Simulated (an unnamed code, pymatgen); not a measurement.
## Which functional reproduces the cell of ThS?

The experiment: a structure determination of ThS (Journal of Nuclear Materials 39 303 1971; from the Crystallography Open Database) gives coordinates of symmetry Fm-3m and, in the standard setting, a = 5.6710 Å; the temperature isn't stated. Of 1 other database entry left by a screen for date, conditions and known doubts (one for each paper, copies merged, outliers from papers on other subjects dropped), 1 agrees within 0.3 % on the edges; its volume differs by +0.6 %. The calculations give a static lattice, without the thermal and zero-point expansion that the measured cell holds, so a cell somewhat smaller than measured can be the better one. How near does each level of theory come, and at what cost?

Main program and level: unnamed code; plane-wave DFT, scalar-relativistic, without spin-orbit coupling; levels PBEsol, r2SCAN and r2SCAN+rVV10, program as each step says.

### Step 1. The structure

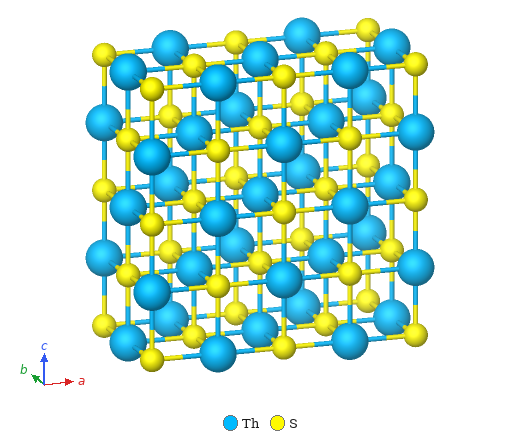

Start, viewed slightly off an axis; thorium blue, sulfur yellow. 2×1×2 cells are drawn. This picture shows the conventional cell, with its axes. Some periodic images of atoms are drawn too.

### Step 2. PBEsol, the base run

The work starts with PBEsol at the base settings of this series. The cutoff is 420 eV.

input.yaml

```yaml
crystal:
  lattice:
    - [0.0, 2.8355, 2.8355]
    - [2.8355, 0.0, 2.8355]
    - [2.8355, 2.8355, 0.0]
  atoms:
    - { symbol: Th, position: [0.5, 0.5, 0.5] }
    - { symbol: S, position: [0.0, 0.0, 0.0] }
kpoints:
  mp_grid: { grid: [8, 8, 8] }
scf:
  occupations: { method: fermi_dirac, width: 0.05 }
hamiltonian:
  xc: pbesol
  pseudopotentials: { kind: paw }
relax:
  f_tol: 0.01
  max_steps: 60
  cell: { stress_tol: 0.02 }
output:
  forces: true
  stress: true
  write_density: true
  write_potential: true
  elf: true
  volumetric_format: npy
```

On the command line:

```console
$ dft run input.yaml --threads 2 --pin off --max-ram 4096MiB --backend cpu --events-out ev --progress --plain --runs-dir out
```

Numbers of over 12 decimals in the logs are rounded to 6 here.

The log of the run:

```text
Engine: dft, aarch64-unknown-linux-gnu
Pseudopotentials: kind: paw
Pseudopotential: Th, paw, valence charge 12, recommended cutoff 420 eV (normal), Th.paw
Pseudopotential: S, paw, valence charge 6, recommended cutoff 420 eV (normal), S.paw
Functional definition: PBEsol
  exchange = pbesol_x
  correlation = pbesol_c
Crystal: 2 atoms, lattice volume = 45.595 Å³
Basis set: ecut = 420 eV, 893 PW (Γ), exchange–correlation on 54×54×54 points (8 copies of the dense FFT grid, shifted against one another)
Bands: 13, of which v1, the nominal top of the filled ones, is band 9 counted from 1 (8 counted from 0)
Symmetry: 48 space group operations
Space group: Fm-3m (ITA 225), of the structure as read, at distance tolerance 3.6e-5 Å
k-points: 29 of 512
Non-local potential: Th, projectors of the file, l = 0: 3, l = 1: 2, l = 2: 2, l = 3: 3
Non-local potential: S, projectors of the file, l = 0: 2, l = 1: 2, l = 2: 2
PAW form: soft (Blöchl's): semilocal exchange-correlation on the pseudo side does not see the compensation charge
PAW frozen core: Th, regenerated for the run's functional, and the local potential with it (the file was generated under x = pbe(κ = 0.804, μ = 0.219515), c = pbe(β = 0.066725))
PAW frozen core: S, regenerated for the run's functional, and the local potential with it (the file was generated under x = pbe(κ = 0.804, μ = 0.219515), c = pbe(β = 0.066725))
PAW one-centre angular grid: Th, 590 points (default); XC on 64 Gauss nodes
PAW one-centre angular grid: S, 110 points (default); XC on 64 Gauss nodes
Initial density: superposition of atomic densities (neutral atoms: chi_scale 0, normalization atom), corrected by the library's trained network
Initial wavefunctions: pseudopotential atomic-orbital guess
Functional: x = pbesol(κ = 0.804, μ = 0.123457), c = pbesol(β = 0.046)
SCF iter   1: F=—  HF=-13944.924060 eV  |F-HF|=—  |Δ(HF+E_count)|=         —  Δρ=3.40e-3  dr2=5.46e-3  ethr=1.77e-3  ⟨swp⟩=4.7  Hψ=1936  notcnv=0
preconditioner: auto → Kerker (q_TF=auto, 2.337 Å⁻¹)  [metal: Δε(μ)=0.012 eV  Ē_g=11.894 eV  σ=0.050 eV  W_gap=0.06  n_scr=14 (ndim 8)  ℏωp=22.0 eV  f_vac=0.000  D(μ)=2.14/eV (n_scr^D=14)]
SCF iter   2: F=—  HF=-13944.922557 eV  |F-HF|=—  |Δ(HF+E_count)|=   1.50e-3  Δρ=1.82e-3  dr2=1.16e-3  ethr=3.03e-5  ⟨swp⟩=2.3  Hψ=872  notcnv=0
SCF iter   3: F=—  HF=-13944.922567 eV  |F-HF|=—  |Δ(HF+E_count)|=   9.75e-6  Δρ=3.13e-4  dr2=3.43e-5  ethr=6.44e-6  ⟨swp⟩=2.1  Hψ=501  notcnv=0
SCF iter   4: F=—  HF=-13944.922552 eV  |F-HF|=—  |Δ(HF+E_count)|=   1.53e-5  Δρ=9.03e-5  dr2=2.84e-6  ethr=1.90e-7  ⟨swp⟩=2.4  Hψ=559  notcnv=0
SCF iter   5: F=—  HF=-13944.922552 eV  |F-HF|=—  |Δ(HF+E_count)|=   1.48e-7  Δρ=1.84e-5  dr2=1.24e-7  ethr=1.58e-8  ⟨swp⟩=2.6  Hψ=565  notcnv=0
SCF iter   6: F=-13944.922552 eV  HF=-13944.922552 eV  |F-HF|=8.35e-10  |Δ(HF+E_count)|=   1.17e-8  Δρ=3.07e-6  dr2=4.89e-9  ethr=5.56e-10  ⟨swp⟩=8.0  Hψ=2236  notcnv=0
SCF 1 converged in 6 iterations: F = -13944.922552 eV  dr2 = 4.89e-9
  greatest PAW one-centre occupation: 0.978 electrons in one spin orbital (limit 2), on the Th atom at site 0 (counted from 0), in its partial waves of l = 0
relax step   1: F+E_penalty+E_count = -13944.92255205 eV  Δ(F+E_penalty+E_count) = +0.000e0 eV  max|allowed force component| = 2.906e-29 eV/Å  Δτ_max = 0.0000 Å  P = -1.043 GPa  Ω = 45.595 Å³  (6 SCF iters, dr2 threshold 1.00e-7 eV, accepted)
[...]
relax step   2: F+E_penalty+E_count = -13944.91693176 eV  Δ(F+E_penalty+E_count) = +5.620e-3 eV  max|allowed force component| = 1.249e-30 eV/Å  Δτ_max = 0.0000 Å  P = +2.638 GPa  Ω = 44.359 Å³  energy of the carried Pulay correction = +1.783e-4 eV  (5 SCF iters, dr2 threshold 2.00e-7 eV, rejected (line search))
[...]
relax step   3: F+E_penalty+E_count = -13944.92381367 eV  Δ(F+E_penalty+E_count) = -1.262e-3 eV  max|allowed force component| = 2.498e-30 eV/Å  Δτ_max = 0.0000 Å  P = -0.035 GPa  Ω = 45.238 Å³  energy of the carried Pulay correction = +5.103e-5 eV  (8 SCF iters, accepted)
[...]
relax step   4: F+E_penalty+E_count = -13944.92381678 eV  Δ(F+E_penalty+E_count) = -3.106e-6 eV  max|allowed force component| = 2.136e-31 eV/Å  Δτ_max = 0.0000 Å  P = -0.000 GPa  Ω = 45.226 Å³  energy of the carried Pulay correction = +5.277e-5 eV  (3 SCF iters, dr2 threshold 3.15e-9 eV, accepted)
[...]
relax step   5: F+E_penalty+E_count = -13944.92377176 eV  Δ(F+E_penalty+E_count) = +4.502e-5 eV  max|allowed force component| = 4.667e-30 eV/Å  Δτ_max = 0.0000 Å  P = +0.001 GPa  Ω = 45.226 Å³  stress off target by 5.04e-4 GPa  SCF on the basis re-selected at this cell (its energy is not comparable with the rows above)  (5 SCF iters)
basis re-selected at this cell: Δ(F+E_penalty+E_count) = +4.502e-5 eV, ΔP = +0.001 GPa vs the last step (what re-selecting the basis moved, of the pressure what is left beyond the Pulay correction that the steps carried, after the strain that the cell walked since its last selection, with what the two solves' SCF thresholds leave and, on support functions, any second-order correction that the steps lacked; it is no m [...]
SCF converged after 5 iterations
Free energy (F): -13944.923772 eV
Harris-Foulkes:  -13944.923772 eV  (|F-HF|=1.09e-11)
Internal energy: -13944.907766 eV  (E = F + TS)
E sigma→0 (E₀):  -13944.915769 eV
Entropy (-TS):   -0.016005 eV (-8.003 meV/atom)
Fermi energy:    15.212957 eV
--- Per-component energies (eV) ---
  E_band       = 26.062342
  E_kinetic    = 338.162631
  E_local      = -378.219047  (includes V_loc(G=0)·N_el)
  E_nonlocal   = 189.736476
  E_hartree    = 99.347992
  E_xc         = -484.597711
  E_vxc        = -268.613504  (∫ρ·V_xc dr)
  E_paw        = -12459.168204  (= ΣΔE_a)
  E_vpaw       = -53.700191  (= ΣTr[D̂ρ^β])
  E_aug_tail   = 0.000001  (compensation charges beyond the density's cutoff)
  E_ewald      = -1250.369183
  E_core_change = 0.199278  (= ΣΔE_core)
  E_smearing   = -0.016005  (= −TS)
  E_closure    = -0.000000  (closes the sum)
  Σ components = -13944.923772   (vs F -13944.923772, Δ=0.00e0)
--- Forces (eV/Å), atoms counted from 1 ---
  atom   1  Th     0.00000000    -0.00000000     0.00000000
  atom   2  S      0.00000000    -0.00000000    -0.00000000
  max |Σ_I F_I| component: 9.60e-30 eV/Å
--- Stress (GPa, compression-positive) ---
        0.000504      -0.000000      -0.000000
       -0.000000       0.000504      -0.000000
       -0.000000      -0.000000       0.000504
  P = ⅓ Tr σ = 0.0005 GPa (0.005 kbar)
--- Band table (eV; the first three rows and the last of 29) ---
  k-point 0: bands = [... 5 lower, 11.1008, 11.1008, 11.1008, 14.6504, 14.6504, 14.6504, 15.9011, 15.9011]
  k-point 1: bands = [... 5 lower, 10.5056, 10.7691, 10.7691, 14.4580, 14.8787, 14.8787, 16.3169, 16.3169]
  k-point 2: bands = [... 5 lower, 9.4046, 10.1459, 10.1459, 14.5509, 15.4636, 15.4636, 16.9477, 16.9477]
  k-point 28: bands = [... 5 lower, 9.4155, 11.1672, 11.1672, 14.7941, 14.7941, 17.0573, 17.0573, 17.1694]
--- Relaxed structure (4 steps of the walk, 3 accepted, 1 SCFs on fresh bases) ---
  F+E_penalty+E_count = -13944.92377176 eV   max|allowed force component| = 4.667e-30 eV/Å   (the final SCF, on the basis selected at the relaxed cell)
  cell:  # Å, volume = 45.2258 Å³
    - [0, 2.827822, 2.827822]
    - [2.827822, 0, 2.827822]
    - [2.827822, 2.827822, 0]
  atoms:
    - { symbol: Th, position: [0.5, 0.5, 0.5] }
    - { symbol: S, position: [0, 0, 0] }
```

Wall time 5.9 s (2 threads of Arm Neoverse N1, shared host); peak memory 0.34 GiB.

The PAW files were generated with PBE; the program regenerates their frozen core and local potential for this functional.

The steps of the relaxation:

| step | energy less that of the first step (eV) | largest force component (eV/Å) | pressure (GPa) | volume (Å³) |
| --- | --- | --- | --- | --- |
| 1 | 0.0000 | 0.0000 | -1.04 | 45.60 |
| 2 | 0.0056 | 0.0000 | 2.64 | 44.36 |
| 3 | -0.0013 | 0.0000 | -0.04 | 45.24 |
| 4 | -0.0013 | 0.0000 | 0.00 | 45.23 |
| 5* | -0.0012 | 0.0000 | 0.00 | 45.23 |

Relaxation steps marked * repeat the geometry before them on a plane-wave basis chosen anew for their cell, so energy and pressure can jump there. Relaxation step 2 was tried and not accepted.

Forces are held to the 48 operations that the run works with; a distortion that breaks them can't arise in this run.

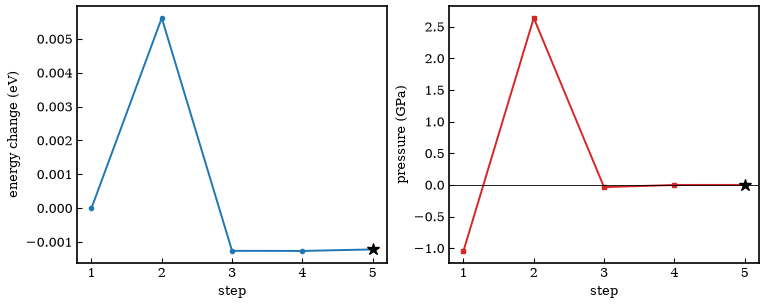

Energy and pressure along the relaxation. Stars mark steps on a basis chosen anew.

| conventional cell, symmetrised | before | after | change |
| --- | --- | --- | --- |
| a (Å) | 5.671 | 5.656 | -0.3 % |
| b (Å) | 5.671 | 5.656 | -0.3 % |
| c (Å) | 5.671 | 5.656 | -0.3 % |
| volume (Å³/atom) | 22.80 | 22.61 | -0.8 % |

Final coordinates:

```cif
data_structure
_symmetry_space_group_name_H-M 'P 1'
_symmetry_Int_Tables_number 1
_cell_length_a 3.9991
_cell_length_b 3.9991
_cell_length_c 3.9991
_cell_angle_alpha 60.000
_cell_angle_beta 60.000
_cell_angle_gamma 60.000
_cell_volume 45.23
loop_
_atom_site_label
_atom_site_type_symbol
_atom_site_fract_x
_atom_site_fract_y
_atom_site_fract_z
_atom_site_occupancy
Th1 Th 0.50000 0.50000 0.50000 1
S2 S 0.00000 0.00000 0.00000 1
```

Conventional cell: a = 5.6556 Å (-0.27 %); volume 22.613 Å³ an atom.

PBEsol: volume error -0.8 %.

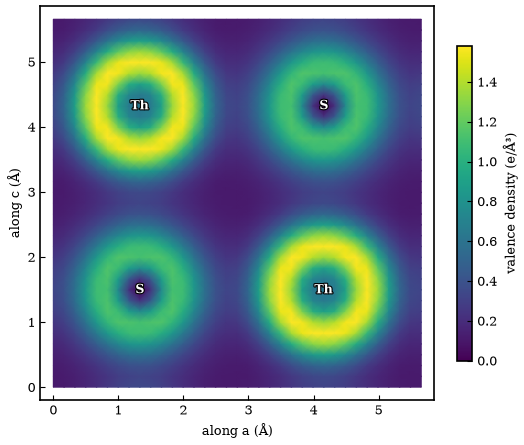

Valence density in the ac plane of the conventional cell at fractional y = 0.000, with atoms of Th and S within 0.2 Å of it. It is the smooth field of the valence electrons, not physical close to the nuclei. The map starts off the cell's origin, so that atoms lie inside it.

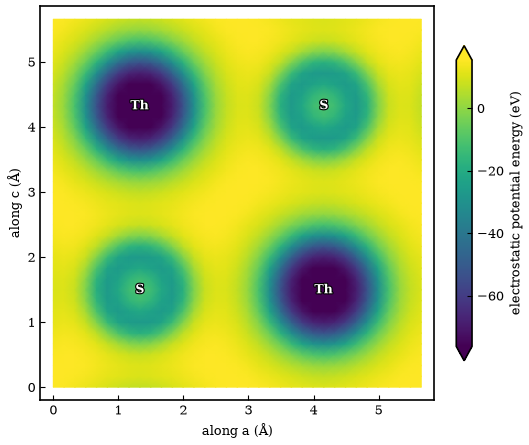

Electrostatic potential energy in the ac plane of the conventional cell at fractional y = 0.000, with atoms of Th and S within 0.2 Å of it. With pseudopotentials it is smooth inside the atoms' cores, unlike the true potential. The map starts off the cell's origin, so that atoms lie inside it.

### Step 3. r2SCAN

The meta-GGA r2SCAN adds the kinetic-energy density and is more flexible than a GGA; it wants a higher cutoff. The cutoff is 500 eV.

input.yaml: that of step 2 with these lines changed.

```diff
@@ -13,3 +13,3 @@
 hamiltonian:
-  xc: pbesol
+  xc: r2scan
   pseudopotentials: { kind: paw }
@@ -22,5 +22 @@
   stress: true
-  write_density: true
-  write_potential: true
-  elf: true
-  volumetric_format: npy
```

The log of the run:

```text
[...]
Crystal: 2 atoms, lattice volume = 45.595 Å³
Basis set: ecut = 500 eV, 1139 PW (Γ), exchange–correlation on 120×120×120 points (64 copies of the dense FFT grid, shifted against one another)
Bands: 13, of which v1, the nominal top of the filled ones, is band 9 counted from 1 (8 counted from 0)
[... 1 set-up line left out ...]
[...]
k-points: 29 of 512
[...]
-0.017934      -0.000000      -0.000000
       -0.000000      -0.017934      -0.000000
       -0.000000      -0.000000      -0.017934
  P = ⅓ Tr σ = -0.0179 GPa (-0.179 kbar)
--- Relaxed structure (4 steps of the walk, 3 accepted, 1 SCFs on fresh bases) ---
[...]
cell:  # Å, volume = 46.9123 Å³
    - [0, 2.862544, 2.862544]
    - [2.862544, 0, 2.862544]
    - [2.862544, 2.862544, 0]
  atoms:
    - { symbol: Th, position: [0.5, 0.5, 0.5] }
    - { symbol: S, position: [0, 0, 0] }
[key lines of the parts left out:]
SCF converged after 6 iterations
Free energy (F): -14154.440673 eV
Fermi energy:    15.018378 eV
```

Wall time 14 s (2 threads); peak memory 0.46 GiB.

The PAW files were generated with PBE; the program regenerates their frozen core for this functional.

Conventional cell: a = 5.7251 Å (+0.95 %); volume 23.456 Å³ an atom.

r2SCAN: volume error +2.9 %, against -0.8 % for PBEsol; the edges move by 1.23 % at most.

### Step 4. PBEsol, fixed cell

Holding the measured cell shows how hard the functional pushes on it.

input.yaml: that of step 3 with these lines changed.

```diff
@@ -13,3 +13,3 @@
 hamiltonian:
-  xc: r2scan
+  xc: pbesol
   pseudopotentials: { kind: paw }
@@ -18,3 +18,2 @@
   max_steps: 60
-  cell: { stress_tol: 0.02 }
 output:
```

The log of the run:

```text
[...]
-1.043081       0.000000       0.000000
        0.000000      -1.043081      -0.000000
        0.000000       0.000000      -1.043081
  P = ⅓ Tr σ = -1.0431 GPa (-10.431 kbar)
--- Relaxed structure (1 steps of the walk, 1 accepted, 0 SCFs on fresh bases) ---
  F+E_penalty+E_count = -13944.92255205 eV   max|allowed force component| = 1.998e-29 eV/Å
  atoms:
    - { symbol: Th, position: [0.500000, 0.500000, 0.500000] }
    - { symbol: S, position: [0.0, 0.0, 0.0] }
[key lines of the parts left out:]
SCF converged after 6 iterations
Free energy (F): -13944.922552 eV
Fermi energy:    15.084666 eV
```

It took 1.4 s on 2 threads; peak memory 0.33 GiB; 2.4 s of CPU time.

Fixed cell: the pressure is -1.0 GPa, so this level wants a smaller cell.

### Step 5. r2SCAN+rVV10

Semilocal functionals miss long-range dispersion, so an attractive term is added, which should shrink the cell. rVV10 is a nonlocal functional of the density, not a sum over atom pairs. The cutoff is 500 eV.

input.yaml: that of step 4 with these lines changed.

```diff
@@ -13,4 +13,5 @@
 hamiltonian:
-  xc: pbesol
+  xc: r2scan
   pseudopotentials: { kind: paw }
+  dispersion: rvv10
 relax:
@@ -18,2 +19,3 @@
   max_steps: 60
+  cell: { stress_tol: 0.02 }
 output:
```

The log of the run:

```text
[...]
Crystal: 2 atoms, lattice volume = 45.595 Å³
Basis set: ecut = 500 eV, 1139 PW (Γ), exchange–correlation on 144×144×144 points (64 copies of the dense FFT grid, shifted against one another)
Bands: 13, of which v1, the nominal top of the filled ones, is band 9 counted from 1 (8 counted from 0)
[... 1 set-up line left out ...]
[...]
k-points: 29 of 512
[...]
-0.004528      -0.000000      -0.000000
       -0.000000      -0.004528      -0.000000
       -0.000000      -0.000000      -0.004528
  P = ⅓ Tr σ = -0.0045 GPa (-0.045 kbar)
--- Relaxed structure (4 steps of the walk, 3 accepted, 1 SCFs on fresh bases) ---
[...]
cell:  # Å, volume = 46.4643 Å³
    - [0, 2.853402, 2.853402]
    - [2.853402, 0, 2.853402]
    - [2.853402, 2.853402, 0]
  atoms:
    - { symbol: Th, position: [0.5, 0.5, 0.5] }
    - { symbol: S, position: [0, 0, 0] }
[key lines of the parts left out:]
SCF converged after 6 iterations
Free energy (F): -14150.477987 eV
Fermi energy:    15.139757 eV
```

Wall time 25 s (2 threads); peak memory 0.56 GiB; 49 s of CPU time.

Conventional cell: a = 5.7068 Å (+0.63 %); volume 23.232 Å³ an atom.

r2SCAN+rVV10: volume error +1.9 %, against +2.9 % for r2SCAN; the edges move by 0.32 % at most.

### Step 6. Side by side

| run | Δa (%) | ΔV (%) | wall time |
| --- | --- | --- | --- |
| PBEsol | -0.27 | -0.8 | 5.9 s |
| r2SCAN | +0.95 | +2.9 | 14 s |
| r2SCAN+rVV10 | +0.63 | +1.9 | 25 s |

The unnamed code times are on 2 threads of Arm Neoverse N1, shared host.

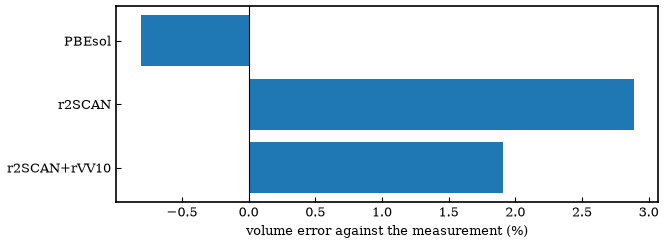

Volume error of each run; bars to the left are cells smaller than measured.

### Step 7. Outcome

```yaml
measured_volume: 22.798 Å³ an atom
range_over_the_levels_shown_base_settings: -0.8 to +2.9 %
a_pbesol: 5.6556 Å (measured 5.6710 Å)
```

In words: Among the levels shown here at base settings, nearest the measured volume is PBEsol (-0.8 %) and furthest r2SCAN (+2.9 %). Thermal and zero-point motion add to the measured volume, from a few tenths of a percent in stiff or open networks to a few percent in soft salts, soft metals and crystals of the lightest elements, and a static lattice lacks it, so the fair target lies somewhat below the measured value, by an amount that wasn't calculated. The other entries differ from the reference by up to 0.6 % in volume. The order among levels that lie close together is therefore not settled, and convergence was looked at for the base level at most. Dispersion changes the volume by -1.0 points in r2SCAN+rVV10. No denser mesh or higher cutoff was run at the base level, so convergence in that isn't shown. No run shown here has spin-orbit coupling, which can matter for elements this heavy. Among the unnamed-code levels shown, wall times run from 5.9 s (PBEsol) to 25 s (r2SCAN+rVV10); they depend on the number of relaxation steps and on a shared host as well as on the functional. The series held 1 more run that this account leaves out. A further level at base settings is among them, so «nearest», «furthest» and the ranges hold for the levels shown alone.

[Logs are printed without paths, hosts, clocks, repeated set-up lines and the standing remarks that a program may print on its own settings, such as how far it seeks lower states.]

[Hosts, paths, dates, database ids (printed as entryN), source tags and the programs' standing remarks are cut or masked in the printed files.]

[Quantum ESPRESSO's closing line is left out.]
